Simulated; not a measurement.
# Pd (Fm-3m): electron–phonon coupling and resistivity, part 2 of 3

How good a conductor is Pd (Fm-3m) when only phonons scatter, and how much computing does the answer need?

DFT PBE, scalar-relativistic, plane waves, PAW.

So far. Step 3 (Relaxing cell and atoms): The largest force is now zero by symmetry and the largest stress component 0.029 GPa, small enough for phonons. Step 4 (Phonons: q 2×2×2, k 8×8×8): Among the solved wavevectors the lowest mode, translations apart, is 104 cm⁻¹, so these are real on this k mesh. The relaxed cell has a = 3.945 Å (conventional setting).

## (5) Coupling and resistivity: q 2×2×2, k 8×8×8, scattering 12×12×12

The cheapest meshes give a first estimate and the cost of a run.

Contents of input.yaml:

```yaml
crystal:
  lattice:
    - [0.0, 1.9723279799, 1.9723279799]
    - [1.9723279799, 0.0, 1.9723279799]
    - [1.9723279799, 1.9723279799, 0.0]
  atoms:
    - { symbol: Pd, position: [0.0, 0.0, 0.0] }
kpoints:
  mp_grid: { grid: [8, 8, 8] }
hamiltonian:
  xc: pbe
scf:
  occupations: { method: methfessel_paxton, width: 0.2 }
output:
  eigenvalues: true
phonons:
  method: dfpt
  qmesh: [2, 2, 2]
  temperatures: { t_max: 1000, t_step: 50 }
  qpath:
    path:
      - [[0.0, 0.0, 0.0], [0.5, 0.0, 0.5], [0.625, 0.25, 0.625]]
      - [[0.375, 0.375, 0.75], [0.0, 0.0, 0.0], [0.5, 0.5, 0.5], [0.5, 0.25, 0.75], [0.5, 0.0, 0.5]]
    npoints: 10
  electrical_resistivity:
    mesh: [12, 12, 12]
    temperatures: [20.0, 50.0, 80.0, 100.0, 150.0, 200.0, 273.0, 300.0, 400.0, 500.0, 600.0, 800.0]
  superconductivity: { mesh: [12, 12, 12], eliashberg_equations: false }
  electron_occupations: "off"
```

The run is started by

```
> dft run input.yaml --threads 4 --pin off --max-ram 10240MiB --backend cpu --events-out ev --progress --plain --runs-dir out
```

Numbers of over 12 decimals in the logs are rounded to 6 here.

What it wrote:

```text
[...]
Crystal: 1 atoms, lattice volume = 15.345 Å³
Basis set: ecut = 420 eV, 307 PW (Γ), exchange–correlation on 40×40×40 points (8 copies of the dense FFT grid, shifted against one another)
Bands: 13, of which v1, the nominal top of the filled ones, is band 9 counted from 1 (8 counted from 0)
Symmetry: 48 space group operations
k-points: 29 of 512
[...]
SCF iter   1: F=—  HF=-6972.831983 eV  |F-HF|=—  |Δ(HF+E_count)|=         —  Δρ=5.75e-3  dr2=4.92e-3  ethr=1.77e-3  ⟨swp⟩=4.9  Hψ=2041  notcnv=0
[...]
SCF iter   7: F=-6972.830996 eV  HF=-6972.830996 eV  |F-HF|=0.00e0  |Δ(HF+E_count)|=    0.00e0  S|Δr|=    0.00e0  Δρ=5.01e-8  dr2=3.92e-13  ethr=1.00e-12  ⟨swp⟩=4.9  Hψ=1381  notcnv=0
SCF 1 converged in 7 iterations: F = -6972.830996 eV  dr2 = 3.92e-13
[...]
SCF iter   1: F=—  HF=-6972.831983 eV  |F-HF|=—  |Δ(HF+E_count)|=         —  Δρ=5.75e-3  dr2=4.92e-3  ethr=1.77e-3  ⟨swp⟩=4.9  Hψ=2041  notcnv=0
[...]
SCF iter   7: F=-6972.830996 eV  HF=-6972.830996 eV  |F-HF|=9.09e-13  |Δ(HF+E_count)|=    0.00e0  S|Δr|=    0.00e0  Δρ=5.06e-8  dr2=3.97e-13  ethr=1.00e-12  ⟨swp⟩=2.0  Hψ=757  notcnv=0
SCF 2 converged in 7 iterations: F = -6972.830996 eV  dr2 = 3.97e-13
[...]
SCF converged after 7 iterations
[...]
Free energy (F): -6972.830996 eV
[...]
Internal energy: -6972.827298 eV  (E = F + TS)
E sigma→0 (E₀):  -6972.830072 eV
Entropy (-TS):   -0.003698 eV (-3.698 meV/atom)
Fermi energy:    18.885348 eV
[...]
--- Band table (eV; the first three rows and the last of 29) ---
  k-point 0: bands = [... 5 lower, 16.1515, 16.1515, 16.1515, 17.6609, 17.6609, 35.7884, 40.2811, 40.2811]
  k-point 1: bands = [... 5 lower, 15.9936, 16.3142, 16.3142, 17.5998, 17.5998, 36.1451, 37.7003, 40.8480]
  k-point 2: bands = [... 5 lower, 16.1161, 16.4265, 16.4265, 17.8075, 17.8075, 32.9460, 36.7586, 41.7763]
  k-point 28: bands = [... 5 lower, 15.6372, 15.6372, 17.5767, 19.0971, 27.4844, 27.4844, 28.8161, 30.1009]
[...]
ASR residual: 3.524e-5 → 0.000e0 eV/Å²; symmetrization residual: 9.095e-12 eV/Å²
  ASR residual per site (eV/Å²): 3.52e-5
  Γ frequencies (cm⁻¹): 0.00 0.00 0.00
--- Phonons (arbitrary-q DFPT): 3 irreducible q on the 2×2×2 mesh ---
[...]
interpolated dispersion: 62 rows × 3 modes
[...]
--- Electrical resistivity: potentials and phonons of a 2×2×2 supercell ---
  scattering by harmonic phonons alone, with no dipole-dipole term; scattering by other electrons, impurities, surfaces and spin disorder is left out, and so is spin–orbit coupling
  the resistivity is that of a variational response, whose dependence on the energy is improved iteratively
  at the Fermi level of each mesh (of a tensor a third of its trace):
           mesh   spin    states/(eV spin)  plasma energy (eV)         λ      λ_tr    ħω_log (meV)
       12×12×12                     1.4131              7.1540    0.4227    0.5830          13.763
          6×6×6                     1.2316              6.2777    0.3212    0.5952          14.686
          3×3×3                     0.8063              7.9076    0.5356    0.9087          16.351
  resistivity on the deck's mesh, µΩ·cm:
     T (K)       trace/3  mesh converged            xx            yy            zz    lowest order   relaxation time
     20.00     1.3162e-2              no     1.3162e-2     1.3162e-2     1.3162e-2       3.8228e-2         1.4614e-2
     50.00     6.2267e-1              no     6.2267e-1     6.2267e-1     6.2267e-1       9.0044e-1         6.1326e-1
     80.00      1.9854e0              no      1.9854e0      1.9854e0      1.9854e0        2.4126e0          1.9081e0
    100.00      2.9623e0              no      2.9623e0      2.9623e0      2.9623e0        3.4591e0          2.8350e0
    150.00      5.2579e0              no      5.2579e0      5.2579e0      5.2579e0        5.9679e0          5.0207e0
    200.00      7.3529e0              no      7.3529e0      7.3529e0      7.3529e0        8.3355e0          7.0218e0
    273.00      1.0172e1              no      1.0172e1      1.0172e1      1.0172e1        1.1639e1          9.7225e0
    300.00      1.1157e1              no      1.1157e1      1.1157e1      1.1157e1        1.2829e1          1.0669e1
    400.00      1.4539e1              no      1.4539e1      1.4539e1      1.4539e1        1.7105e1          1.3935e1
    500.00      1.7396e1              no      1.7396e1      1.7396e1      1.7396e1        2.1176e1          1.6743e1
    600.00      1.9656e1              no      1.9656e1      1.9656e1      1.9656e1        2.5032e1          1.9028e1
    800.00      2.2332e1              no      2.2332e1      2.2332e1      2.2332e1        3.2106e1          2.1993e1
  mean free path at 20 K (of a tensor a third of its trace): 9802 nm by what each carries, 3374 by the Fermi surface alone
[...]
Hall coefficient in a weak field at 50 K (a third of the trace): -5.363e-11 m³/C (as a tensor it moves by 47.8 % between the two finest meshes); by each state's relaxation time: -4.871e-11 m³/C; by a constant relaxation time: -1.363e-10 m³/C
[...]
the resistivity times a path that all electrons share, by the Fermi surface of the deck's mesh alone (a third of the trace): 4.441e-16 Ω·m²
  not converged in the mesh (λ; λ_tr; the resistivity at 20 K by 35.34 %; the resistivity at 50 K by 26.49 %; the resistivity at 80 K by 26.82 %; the resistivity at 100 K by 28.01 %; the resistivity at 150 K by 31.64 %; the resistivity at 200 K by 35.40 %; the resistivity at 273 K by 39.31 %; the resistivity at 300 K by 39.97 %; the resistivity at 400 K by 40.55 %; the resistivity at 500 K by 38.63 %; the resistivity [...]
  vibrations of 8 cells: unjudged by the run; compare a larger repeat
  the changes of the potential over all sites missed a rigid shift's by 0.00 % (the site terms' by 0.32 %)
  between the force constants' wavevectors the phonons are obtained by Fourier interpolation alone: phonons.electron_occupations is off
--- Superconductivity: potentials and phonons of a 2×2×2 supercell ---
  pairing by harmonic phonons, in the closed forms alone; spin fluctuations are left out, and so is spin–orbit coupling
           mesh         λ    ħω_log (meV)  μ* declared at (meV)
       12×12×12    0.4227          13.763               15.310
          6×6×6    0.3212          14.686               15.855
          3×3×3    0.5356          16.351               17.588
  λ by the species' shares of the modes' patterns: Pd 0.4227
  transition temperature on the deck's mesh (K), isotropic and anisotropic, restricted to the Fermi surface (FSR) and over the full bandwidth (FBW), and the last with the density of states resolved in a narrower window:
        μ*   McMillan   Allen–Dynes      iso. FSR      iso. FBW    aniso. FSR    aniso. FBW  narrow window
      0.08      1.340         1.364             -             -             -             -              -
      0.10      0.906         0.921             -             -             -             -              -
      0.12      0.569         0.578             -             -             -             -              -
      0.13      0.436         0.443             -             -             -             -              -
      0.14      0.325         0.330             -             -             -             -              -
      0.16      0.164         0.166             -             -             -             -              -
      0.20      0.022         0.023             -             -             -             -              -
  not judged without the Eliashberg equations: between neighbouring meshes, the two finest first, λ moves by 24.03 % and 66.76 %
  vibrations of 8 cells: unjudged by the run; compare a larger repeat
[...]
```

Wall time 19 s (4 threads of Arm Neoverse V2, shared host); peak memory 0.51 GiB.

Numbers from this step:

- resistivity at 300 K: 11.16 μΩ cm
- coupling constant λ: 0.4227
- density of states at the Fermi level: 1.413 states/eV a spin and cell
- log mean phonon energy ħω_log: 13.76 meV
- transport coupling constant λ_tr: 0.583, 0.583, 0.583 (xx, yy, zz)
- Drude plasma energy: 7.154, 7.154, 7.154 eV (xx, yy, zz)
- resistivity times mean free path: 4.441, 4.441, 4.441 × 10⁻¹⁶ Ω m² (xx, yy, zz)
- second-moment phonon energy ħω₂: 15.31 meV
- coupling λ by branch: 0.22, 0.131, 0.071 (branches by rank of frequency)

The Eliashberg function α²F has structure finer than the step of the table below, so its rows give means over 2 meV, whole bins alone (the curve runs from 0.105 to 26.8 meV). Peaks (meV: height): α²F 16.5: 0.350, 23.7: 0.211; α²F tr 16.5: 0.563, 23.7: 0.433.

The Eliashberg function α²F by phonon energy; means over each step:

```csv
phonon energy (meV),α²F,α²F tr
2,3.5e-4,3.8e-4
4,0.00550,0.00529
6,0.0201,0.0176
8,0.0516,0.0450
10,0.0987,0.0870
12,0.190,0.195
14,0.319,0.442
16,0.323,0.509
18,0.158,0.272
20,0.126,0.232
22,0.0678,0.119
24,0.164,0.332
```

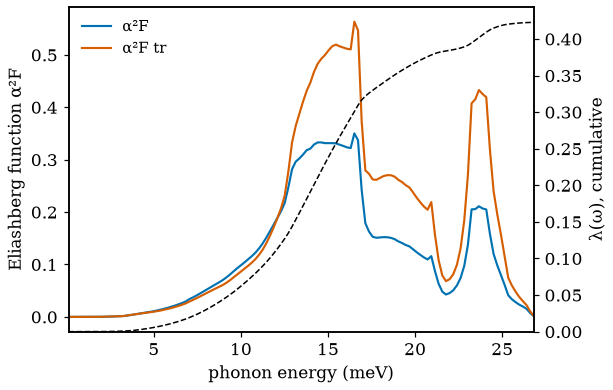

Eliashberg function α²F, plotted against phonon energy. The dashed line is the running λ.

By its own test the run is not converged in the mesh. λ = 0.423 and 11.2 μΩ cm at 300 K. The run's own test puts 40 % between its two finest meshes on the component of the resistivity at 300 K that moves most, so it is not converged. By the run's own test λ moves by 24 % between its two finest scattering meshes.

## (6) Resistivity: q 3×3×3, k 9×9×9, scattering 16×16×16

The next rung changes the q mesh, which sets the reach of the force constants and couplings; the k mesh of the density and its response; the scattering mesh, which samples the Fermi surface; the phonon self-energy between the q points, now taken in.

input.yaml, the sections that differ from step 5:

```yaml
kpoints:
  mp_grid: { grid: [9, 9, 9] }
phonons:
  method: dfpt
  qmesh: [3, 3, 3]
  temperatures: { t_max: 1000, t_step: 50 }
  qpath:
    path:
      - [[0.0, 0.0, 0.0], [0.5, 0.0, 0.5], [0.625, 0.25, 0.625]]
      - [[0.375, 0.375, 0.75], [0.0, 0.0, 0.0], [0.5, 0.5, 0.5], [0.5, 0.25, 0.75], [0.5, 0.0, 0.5]]
    npoints: 10
  electrical_resistivity:
    mesh: [16, 16, 16]
    temperatures: [20.0, 50.0, 80.0, 100.0, 150.0, 200.0, 273.0, 300.0, 400.0, 500.0, 600.0, 800.0]
  superconductivity: { mesh: [16, 16, 16] }
# crystal, hamiltonian, scf, output: as in step 5
```

What it wrote:

```text
[...]
Crystal: 1 atoms, lattice volume = 15.345 Å³
Basis set: ecut = 420 eV, 307 PW (Γ), exchange–correlation on 40×40×40 points (8 copies of the dense FFT grid, shifted against one another)
Bands: 13, of which v1, the nominal top of the filled ones, is band 9 counted from 1 (8 counted from 0)
Symmetry: 48 space group operations
k-points: 35 of 729
[...]
gaps at the Fermi level over the full bandwidth under μ* = 0.1, 0.101 K: 0.019 to 0.169 meV
[...]
not converged in the mesh (λ, the transition temperature): between neighbouring meshes, the two finest first, λ moves by 3.54 % and 68.82 % and the anisotropic transition temperature over the full bandwidth at μ* = 0.13 by 44.15 % and (not known); converged means that the two finest part by at most 2.00 % and 5.00 %
  vibrations of 27 cells: unjudged by the run; compare a larger repeat
[...]
[key lines of the parts left out:]
SCF converged after 8 iterations
Free energy (F): -6972.852709 eV
Fermi energy:    18.728198 eV
```

The job ended after 60 s (4 threads; peak memory 1.6 GiB).

This step gave:

```
zero point energy                                 : 0.02638 eV/cell
highest frequency, solved or plainly interpolated : 212.6 cm⁻¹
Debye temperature (second moment)                 : 273 K
resistivity at 300 K                              : 8.964 μΩ cm
coupling constant λ                               : 0.3399
density of states at the Fermi level              : 1.388 states/eV a spin and cell
log mean phonon energy ħω_log                     : 13.15 meV
transport coupling constant λ_tr                  : 0.4543, 0.4543, 0.4543 (xx, yy, zz)
Drude plasma energy                               : 7.146, 7.146, 7.146 eV (xx, yy, zz)
resistivity times mean free path                  : 4.364, 4.364, 4.364 × 10⁻¹⁶ Ω m² (xx, yy, zz)
second-moment phonon energy ħω₂                   : 15.05 meV
coupling λ by branch                              : 0.191, 0.104, 0.0444 (branches by rank of frequency)
```

By its own test the run is not converged in the mesh. λ = 0.340 and 8.96 μΩ cm at 300 K, against 0.423 and 11.2 in the run with q 2×2×2, k 8×8×8, scattering 12×12×12 (-19.6 % and -19.7 %).

## (7) Resistivity: q 4×4×4, k 12×12×12, scattering 20×20×20

The next rung changes the q mesh, which sets the reach of the force constants and couplings; the k mesh of the density and its response; the scattering mesh, which samples the Fermi surface.

input.yaml, the sections that differ from step 6:

```yaml
kpoints:
  mp_grid: { grid: [12, 12, 12] }
phonons:
  method: dfpt
  qmesh: [4, 4, 4]
  temperatures: { t_max: 1000, t_step: 50 }
  qpath:
    path:
      - [[0.0, 0.0, 0.0], [0.5, 0.0, 0.5], [0.625, 0.25, 0.625]]
      - [[0.375, 0.375, 0.75], [0.0, 0.0, 0.0], [0.5, 0.5, 0.5], [0.5, 0.25, 0.75], [0.5, 0.0, 0.5]]
    npoints: 10
  electrical_resistivity:
    mesh: [20, 20, 20]
    temperatures: [20.0, 50.0, 80.0, 100.0, 150.0, 200.0, 273.0, 300.0, 400.0, 500.0, 600.0, 800.0]
  superconductivity: { mesh: [20, 20, 20] }
# crystal, hamiltonian, scf, output: as in step 6
```

What it wrote:

```text
[...]
Crystal: 1 atoms, lattice volume = 15.345 Å³
Basis set: ecut = 420 eV, 307 PW (Γ), exchange–correlation on 40×40×40 points (8 copies of the dense FFT grid, shifted against one another)
Bands: 13, of which v1, the nominal top of the filled ones, is band 9 counted from 1 (8 counted from 0)
Symmetry: 48 space group operations
k-points: 72 of 1728
[...]
0.14      0.075         0.076    none_found    none_found         0.177         0.177          0.177
      0.16      0.026         0.026    none_found    none_found    none_found    none_found     none_found
      0.20      0.001         0.001    none_found    none_found    none_found    none_found     none_found
  none_found: no transition down to 0.1 K
[...]
vibrations of 64 cells: unjudged by the run; compare a larger repeat
[...]
[key lines of the parts left out:]
SCF converged after 8 iterations
Free energy (F): -6972.853217 eV
Fermi energy:    18.747775 eV
```

It took 2.8 min on 4 threads; peak memory 3 GiB.

Numbers from this step:

| Item | Value |
| --- | --- |
| zero point energy | 0.02574 eV/cell |
| highest frequency, solved or plainly interpolated | 215.3 cm⁻¹ |
| Debye temperature (second moment) | 269 K |
| resistivity at 300 K | 9.685 μΩ cm |
| coupling constant λ | 0.364 |
| density of states at the Fermi level | 1.361 states/eV a spin and cell |
| log mean phonon energy ħω_log | 12.32 meV |
| transport coupling constant λ_tr | 0.4812, 0.4812, 0.4812 (xx, yy, zz) |
| resistivity times mean free path | 4.309, 4.309, 4.309 × 10⁻¹⁶ Ω m² (xx, yy, zz) |
| second-moment phonon energy ħω₂ | 14.52 meV |
| coupling λ by branch | 0.213, 0.107, 0.0447 (branches by rank of frequency) |

Phonon-limited, linearised Boltzmann equation on a 20x20x20 mesh. The resistivity, along x by temperature:

```csv
temperature (K),"resistivity, along x (μΩ cm)"
20,0.0222
50,0.601
80,1.76
100,2.59
150,4.54
200,6.36
273,8.82
300,9.69
400,12.7
500,15.2
600,17.3
800,19.9
```

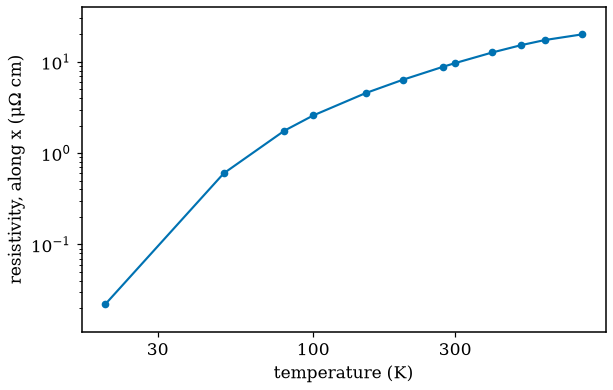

Resistivity, along x, plotted against temperature.

By its own test the run is not converged in the mesh. λ = 0.364 and 9.69 μΩ cm at 300 K, against 0.340 and 8.96 in the run with q 3×3×3, k 9×9×9, scattering 16×16×16 (+7.1 % and +8.0 %). N(E_F) moves by -1.9 % and the coupling-weighted phonon energy by -3.5 %; λ goes as N/ω², which would give +5.3 % if the matrix elements stayed.

## (8) Resistivity: q 6×6×6, k 18×18×18, scattering 24×24×24

The next rung changes the q mesh, which sets the reach of the force constants and couplings; the k mesh of the density and its response; the scattering mesh, which samples the Fermi surface.

input.yaml, the sections that differ from step 7:

```yaml
kpoints:
  mp_grid: { grid: [18, 18, 18] }
phonons:
  method: dfpt
  qmesh: [6, 6, 6]
  temperatures: { t_max: 1000, t_step: 50 }
  qpath:
    path:
      - [[0.0, 0.0, 0.0], [0.5, 0.0, 0.5], [0.625, 0.25, 0.625]]
      - [[0.375, 0.375, 0.75], [0.0, 0.0, 0.0], [0.5, 0.5, 0.5], [0.5, 0.25, 0.75], [0.5, 0.0, 0.5]]
    npoints: 10
  electrical_resistivity:
    mesh: [24, 24, 24]
    temperatures: [20.0, 50.0, 80.0, 100.0, 150.0, 200.0, 273.0, 300.0, 400.0, 500.0, 600.0, 800.0]
  superconductivity: { mesh: [24, 24, 24] }
# crystal, hamiltonian, scf, output: as in step 7
```

What it wrote:

```text
[...]
Crystal: 1 atoms, lattice volume = 15.345 Å³
Basis set: ecut = 420 eV, 307 PW (Γ), exchange–correlation on 40×40×40 points (8 copies of the dense FFT grid, shifted against one another)
Bands: 13, of which v1, the nominal top of the filled ones, is band 9 counted from 1 (8 counted from 0)
Symmetry: 48 space group operations
k-points: 195 of 5832
[...]
0.14      0.066         0.067    none_found    none_found         0.164         0.164          0.164
      0.16      0.022         0.022    none_found    none_found    none_found    none_found     none_found
      0.20      0.001         0.001    none_found    none_found    none_found    none_found     none_found
  none_found: no transition down to 0.1 K
[...]
vibrations of 216 cells: unjudged by the run; compare a larger repeat
[...]
[key lines of the parts left out:]
SCF converged after 7 iterations
Free energy (F): -6972.852923 eV
Fermi energy:    18.778395 eV
```

Run time: 13 min. Hardware: 4 threads; peak memory 7 GiB.

This step gave:

| Quantity | Value |
| --- | --- |
| zero point energy | 0.02581 eV/cell |
| highest frequency, solved or plainly interpolated | 216 cm⁻¹ |
| Debye temperature (second moment) | 270 K |
| resistivity at 300 K | 9.604 μΩ cm |
| coupling constant λ | 0.3605 |
| density of states at the Fermi level | 1.382 states/eV a spin and cell |
| log mean phonon energy ħω_log | 12.07 meV |
| transport coupling constant λ_tr | 0.4785, 0.4785, 0.4785 (xx, yy, zz) |
| Drude plasma energy | 7.145, 7.145, 7.145 eV (xx, yy, zz) |
| resistivity times mean free path | 4.244, 4.244, 4.244 × 10⁻¹⁶ Ω m² (xx, yy, zz) |
| second-moment phonon energy ħω₂ | 14.37 meV |
| coupling λ by branch | 0.214, 0.102, 0.0446 (branches by rank of frequency) |

Solved on the 6×6×6 mesh alone; all other wavevectors are interpolated. Phonon branches along the path, in cm⁻¹:

```csv
point,branch 1,branch 2,branch 3
Γ,0,0,0
X,148,148,210
U,134,168,192
jump to K,134,168,192
Γ,0,0,0
L,107,107,216
W,134,176,176
X,148,148,210
```

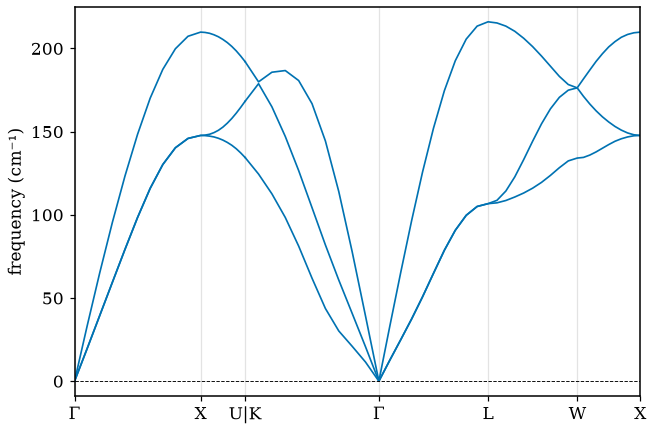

Phonon branches along the path.

By its own test the run is not converged in the mesh. λ = 0.360 and 9.60 μΩ cm at 300 K, against 0.364 and 9.69 in the run with q 4×4×4, k 12×12×12, scattering 20×20×20 (-1.0 % and -0.8 %).

[end of part 2 of 3]

[Logs are printed without paths, hosts, clocks, repeated set-up lines and the standing remarks that a program may print on its own settings, such as how far it seeks lower states.]

[Hosts, paths, dates, database ids (printed as entryN), source tags and the programs' standing remarks are cut or masked in the printed files.]
